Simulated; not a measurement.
Single-point calculation of ZrPbO$_{3}$

The run: single-point calculation of ZrPbO$_{3}$ (P4/mmm, 5 atoms in the cell). Method and program: DFT PBEsol, scalar-relativistic, plane waves, PAW, no spin polarisation.

The structure derives from a Materials Project entry.

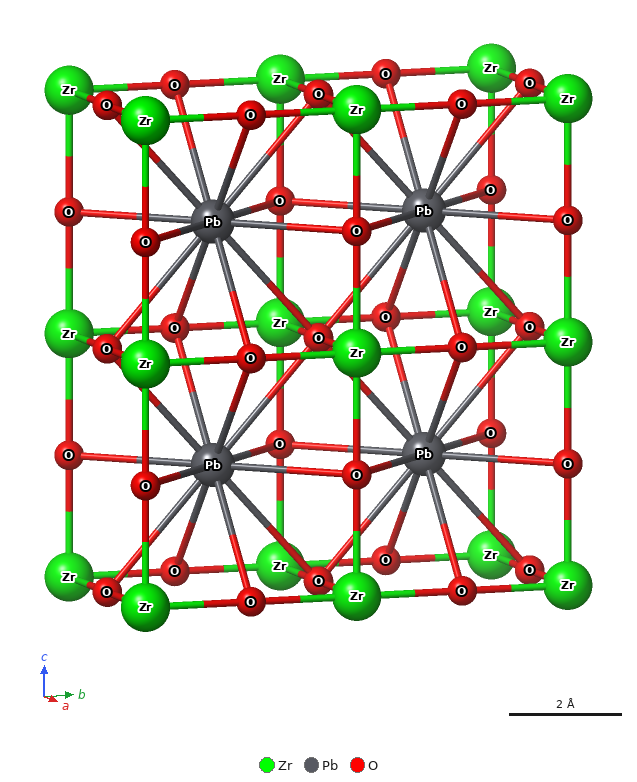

**Figure 1.** The input geometry (ball-and-stick view of the cell of the calculation, repeated 1 × 2 × 2, seen slightly off an axis).

Input file
```yaml
crystal:
  lattice:
    - [4.0173899571, 0.0, 0.0]
    - [0.0, 4.0173899571, 0.0]
    - [0.0, 0.0, 4.40024722]
  atoms:
    - { symbol: Zr, position: [0.0, 0.0, 0.0] }
    - { symbol: Pb, position: [0.5, 0.5, 0.5] }
    - { symbol: O, position: [0.5, 0.0, 0.0] }
    - { symbol: O, position: [0.0, 0.0, 0.5] }
    - { symbol: O, position: [0.0, 0.5, 0.0] }
basis:
  ecutwfc: 520.0
kpoints:
  mp_grid: { grid: [8, 8, 8] }
hamiltonian:
  xc: pbesol
  pseudopotentials: { kind: paw }
scf:
  occupations: { method: gaussian, width: 0.05 }
output:
  forces: true
  stress: true
  eigenvalues: true
  write_density: true
  write_potential: true
  elf: true
  volumetric_format: npy
```

Launch command:
```bash
dft run input.yaml --threads 1 --pin off --max-ram 2048MiB --backend cpu --events-out ev --progress --plain --runs-dir out
```

Log
```
Engine: dft, aarch64-unknown-linux-gnu
Pseudopotentials: kind: paw
Pseudopotential: Zr, paw, valence charge 12, recommended cutoff 420 eV (normal), Zr.paw
Pseudopotential: Pb, paw, valence charge 14, recommended cutoff 420 eV (normal), Pb.paw
Pseudopotential: O, paw, valence charge 6, recommended cutoff 420 eV (normal), O.paw
Functional definition: PBEsol
  exchange = pbesol_x
  correlation = pbesol_c
Crystal: 5 atoms, lattice volume = 71.017 Å³
Basis set: ecut = 520 eV, 1921 PW (Γ), exchange–correlation on 60×60×72 points (8 copies of the dense FFT grid, shifted against one another)
Bands: 27, of which v1, the nominal top of the filled ones, is band 22 counted from 1 (21 counted from 0)
Symmetry: 16 space group operations
Space group: P4/mmm (ITA 123), of the structure as read, at distance tolerance 4.1e-5 Å
k-points: 75 of 512
Non-local potential: Zr, projectors of the file, l = 0: 3, l = 1: 2, l = 2: 2, l = 3: 2
Non-local potential: Pb, projectors of the file, l = 0: 2, l = 1: 2, l = 2: 2, l = 3: 2
Non-local potential: O, projectors of the file, l = 0: 2, l = 1: 2, l = 2: 1
PAW form: soft (Blöchl's): semilocal exchange-correlation on the pseudo side does not see the compensation charge
PAW frozen core: Zr, regenerated for the run's functional, and the local potential with it (the file was generated under x = pbe(κ = 0.804, μ = 0.2195149727645171), c = pbe(β = 0.06672455060314922))
PAW frozen core: Pb, regenerated for the run's functional, and the local potential with it (the file was generated under x = pbe(κ = 0.804, μ = 0.2195149727645171), c = pbe(β = 0.06672455060314922))
PAW frozen core: O, regenerated for the run's functional, and the local potential with it (the file was generated under x = pbe(κ = 0.804, μ = 0.2195149727645171), c = pbe(β = 0.06672455060314922))
PAW one-centre angular grid: Zr, 590 points (default); XC on 64 Gauss nodes
PAW one-centre angular grid: Pb, 590 points (default); XC on 64 Gauss nodes
PAW one-centre angular grid: O, 110 points (default); XC on 64 Gauss nodes
Initial density: superposition of atomic densities (neutral atoms: chi_scale 0, normalization atom), corrected by the library's trained network
Initial wavefunctions: pseudopotential atomic-orbital guess
Functional: x = pbesol(κ = 0.804, μ = 0.12345679012345678), c = pbesol(β = 0.046)
SCF iter   1: F=—  HF=-17570.612503 eV  |F-HF|=—  |Δ(HF+E_count)|=         —  Δρ=1.71e-2  dr2=1.89e-1  ethr=1.77e-3  ⟨swp⟩=6.5  Hψ=9790  notcnv=0
preconditioner: auto → Resta (q_TF=auto, 2.519 Å⁻¹)  ε∞=4.3  [insulator: Δε(μ)=1.786 eV  Ē_g=15.647 eV  σ=0.050 eV  W_gap=1.00  n_scr=18 (ndim 8)  ℏωp=28.6 eV  f_vac=0.000  D(μ)=0.00/eV (n_scr^D=0)  ε∞_Penn≈4.3]
SCF iter   2: F=—  HF=-17570.573342 eV  |F-HF|=—  |Δ(HF+E_count)|=   3.92e-2  Δρ=4.41e-3  dr2=1.57e-2  ethr=4.29e-4  ⟨swp⟩=2.3  Hψ=3257  notcnv=0  defer=70
SCF iter   3: F=—  HF=-17570.569973 eV  |F-HF|=—  |Δ(HF+E_count)|=   3.37e-3  Δρ=1.09e-3  dr2=6.99e-4  ethr=3.56e-5  ⟨swp⟩=2.0  Hψ=2691  notcnv=0  defer=72
SCF iter   4: F=—  HF=-17570.569823 eV  |F-HF|=—  |Δ(HF+E_count)|=   1.50e-4  Δρ=1.46e-4  dr2=1.06e-5  ethr=1.59e-6  ⟨swp⟩=2.0  Hψ=3361  notcnv=0  defer=72
SCF iter   5: F=—  HF=-17570.569738 eV  |F-HF|=—  |Δ(HF+E_count)|=   8.50e-5  Δρ=3.79e-5  dr2=8.54e-7  ethr=2.40e-8  ⟨swp⟩=2.2  Hψ=3207  notcnv=0  defer=72
SCF iter   6: F=-17570.569738 eV  HF=-17570.569738 eV  |F-HF|=3.68e-8  |Δ(HF+E_count)|=   4.05e-8  Δρ=1.06e-5  dr2=6.44e-8  ethr=2.27e-10  ⟨swp⟩=13.5  Hψ=14896  notcnv=0
SCF 1 converged in 6 iterations: F = -17570.569738 eV  dr2 = 6.44e-8
  greatest PAW one-centre occupation: 0.996 electrons in one spin orbital (limit 2), on the Zr atom at site 0 (counted from 0), in its partial waves of l = 0
SCF converged after 6 iterations
Free energy (F): -17570.569738 eV
Harris-Foulkes:  -17570.569738 eV  (|F-HF|=3.68e-8)
Internal energy: -17570.569738 eV  (E = F + TS)
E sigma→0 (E₀):  -17570.569738 eV
Fermi energy:    10.762552 eV
--- Per-component energies (eV) ---
  E_band       = -120.547098
  E_kinetic    = 1146.737771
  E_local      = -2497.685865  (includes V_loc(G=0)·N_el)
  E_nonlocal   = 574.426357
  E_hartree    = 889.156258
  E_xc         = -600.867653
  E_vxc        = -606.916018  (∫ρ·V_xc dr)
  E_paw        = -13607.510001  (= ΣΔE_a)
  E_vpaw       = -515.424869  (= ΣTr[D̂ρ^β])
  E_aug_tail   = 0.002259  (compensation charges beyond the density's cutoff)
  E_ewald      = -3475.162564
  E_core_change = 0.333701  (= ΣΔE_core)
  E_smearing   = -0.000000  (= −TS)
  E_closure    = 0.000000  (closes the sum)
  Σ components = -17570.569738   (vs F -17570.569738, Δ=0.00e0)
--- Forces (eV/Å), atoms counted from 1 ---
  atom   1  Zr    -0.00000000     0.00000000     0.00000000
  atom   2  Pb     0.00000000    -0.00000000    -0.00000000
  atom   3  O      0.00000000    -0.00000000    -0.00000000
  atom   4  O      0.00000000     0.00000000     0.00000000
  atom   5  O     -0.00000000     0.00000000     0.00000000
  max |Σ_I F_I| component: 2.07e-28 eV/Å
--- Stress (GPa, compression-positive) ---
        8.513652      -0.000000      -0.000000
       -0.000000       8.513652      -0.000000
       -0.000000      -0.000000     -10.327568
  P = ⅓ Tr σ = 2.2332 GPa (22.332 kbar)
--- Band table (eV; the first three rows and the last of 75) ---
  k-point 0: bands = ["-37.0744", "-15.3930", "-15.3930", "-15.2510", "-7.1821", "-6.8157", "-6.6460", "-6.0311", "-6.0311", "-5.9946", "-5.9531", "-5.7482", "3.3987", "6.6330", "7.2822", "7.2822", "8.4335", "8.6073", "8.6073", "9.0406", "9.3886", "9.3886", "13.2689", "13.2689", "13.4745", "15.6688", "16.3580"]
  k-point 1: bands = ["-37.0742", "-15.3926", "-15.3926", "-15.2745", "-7.1497", "-6.8011", "-6.5887", "-6.0324", "-6.0324", "-5.9944", "-5.9693", "-5.7324", "3.2500", "6.7854", "7.2974", "7.2974", "8.4127", "8.5233", "8.5233", "8.7538", "9.3742", "9.3742", "13.4762", "13.4859", "13.4859", "15.0215", "16.3123"]
  k-point 2: bands = ["-37.0736", "-15.3915", "-15.3915", "-15.3302", "-7.0808", "-6.7632", "-6.4515", "-6.0358", "-6.0358", "-6.0110", "-5.9940", "-5.6778", "2.9465", "6.8058", "7.3284", "7.3284", "8.3404", "8.3404", "8.3634", "8.5327", "9.3569", "9.3569", "13.4800", "13.8352", "13.9675", "13.9675", "16.2475"]
  k-point 74: bands = ["-37.0610", "-15.7821", "-15.7821", "-15.3782", "-6.4342", "-6.1901", "-6.1901", "-6.0034", "-5.9688", "-5.1914", "-5.0489", "-5.0489", "3.7040", "4.8372", "5.0255", "5.0255", "5.3071", "5.7839", "6.3459", "9.3531", "9.3531", "9.7555", "15.2627", "15.3259", "15.3259", "16.7782", "16.7782"]
```

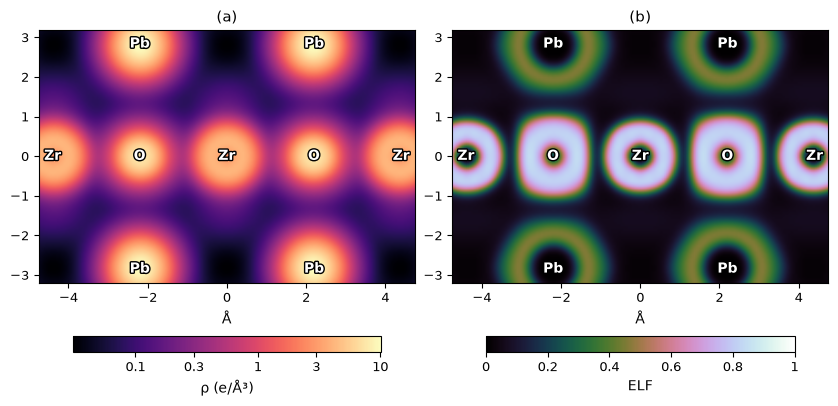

**Figure 2.** (a) valence electron density; (b) electron localisation function on the (11̄0) plane of the conventional cell. The section cuts through Zr, Pb and O sites. Zr–O (2.20 Å): ρ is about 0.52 e/Å³ halfway; the ELF peaks at about 0.85 in the valence shell of O, 0.6 Å from its nucleus, and drops to about 0.15 between the two atoms. Away from the nuclei the density in this plane falls to 0.03 e/Å³ at its lowest. The strong features right at Zr lie inside the PAW spheres (semicore, d or f shells) and say nothing about bonding. In a PAW calculation such maps are meaningful between the atoms, not at the nuclei.

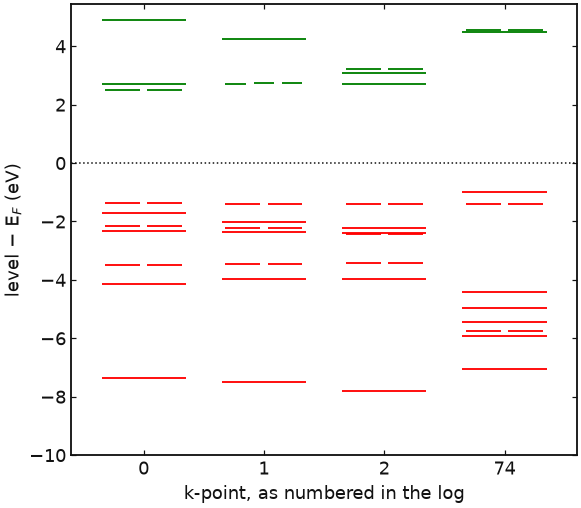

**Figure 3.** Kohn–Sham levels near the Fermi level (dotted) at the few k-points that the log prints; levels within 0.02 eV of each other stand side by side. Among these points the highest filled and lowest empty levels are 3.51 eV apart; the gap on the full mesh, 1.98 eV, has an edge at a point that isn't printed.

Key numbers

| quantity | value |
| --- | --- |
| outcome | converged |
| space group (tolerance 0.01 Å) | P4/mmm (123) |
| electrons treated | 44 |
| free energy | −17570.5697 eV |
| Fermi energy | 10.763 eV |
| gap on the k-point mesh | 1.98 eV |
| pressure | 2.23 GPa |
| largest force (length of the vector) | under 0.001 eV/Å |
| hardware | 1 thread of Arm Neoverse N1, 98 GiB of memory available, shared host |
| wall time | 26 s |
| peak memory | 0.44 GiB |

Remarks

Spin–orbit coupling is left out, which matters for Pb.
